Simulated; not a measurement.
Consider BeNi (Pm-3m), space group Pm-3m.

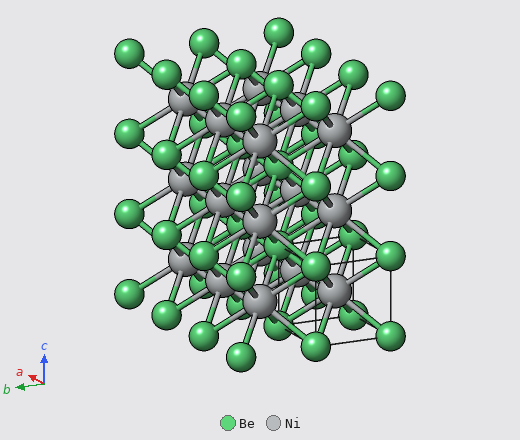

The structure (beryllium green, nickel light grey). 3×2×3 cells are drawn. Some periodic images of atoms are drawn too.

```
Be Ni
1.0
     2.58295    0.00000    0.00000
     0.00000    2.58295    0.00000
     0.00000    0.00000    2.58295
Be Ni
1 1
Direct
  0.00000 0.00000 0.00000
  0.50000 0.50000 0.50000
```

Level of theory: DFT PBEsol, scalar-relativistic, plane waves, PAW; PAW set soft_1. Run with cutoff 420 eV, 9×9×9 k-mesh, Methfessel-Paxton occupations, smearing width 0.2 eV, 12×12×12 scattering mesh, 3×3×3 q-mesh, PAW set soft 1. This run has no spin polarisation, although Ni can carry a moment. The resistivity is not converged: the component that moves most changes by 56 % between the two finest meshes at 300 K.

What does the calculation give for the Eliashberg function α²F against phonon energy?

λ = 2∫α²F(ω)/ω dω weights soft modes most: the lower half of the spectrum holds 52 % of the area but 77 % of λ. Twice the integral of α²F/ω over this curve gives λ = 0.37, half of it from below 25.2 meV. Distinct peaks of the Eliashberg function α²F (α²F) stand at 23.2 and 62.7 meV; the one at 62.7 meV is strongest.

The Eliashberg function α²F has structure finer than the step of the table below, so its rows give means over 5 meV, whole bins alone (the curve runs from 0.25 to 63.7 meV). Peaks (meV: height): α²F 23.2: 0.303, 62.7: 1.32; α²F tr 23.2: 0.912, 62.7: 3.98.

Eliashberg function α²F against phonon energy; means over each step:

```
phonon energy (meV)     α²F   α²F tr
                  5  0.0113   0.0201
                 10  0.0395   0.0636
                 15  0.0481   0.0863
                 20  0.0934    0.231
                 25   0.227    0.489
                 30   0.161    0.433
                 35  4.5e-4  0.00223
                 40       0        0
                 45       0        0
                 50       0        0
                 55       0        0
                 60   0.268    0.729
```

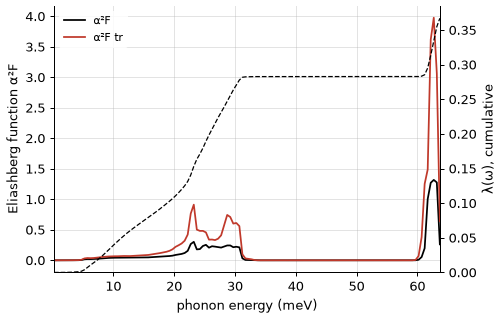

Eliashberg function α²F, plotted against phonon energy. The dashed line is the running λ.

Cost of the run (DFPT phonons and electron-phonon coupling, PBEsol, BeNi, 2 atoms, k-mesh 9×9×9, cutoff 420 eV, q-mesh 3×3×3, dense mesh 12×12×12): 59 s of wall time on 4 threads of Intel Xeon Platinum 8581C at 2.10GHz (Emerald Rapids), shared host.

[Logs are printed without paths, hosts, clocks, repeated set-up lines and the standing remarks that a program may print on its own settings, such as how far it seeks lower states.]

[Hosts, paths, dates, database ids (printed as entryN), source tags and the programs' standing remarks are cut or masked in the printed files.]
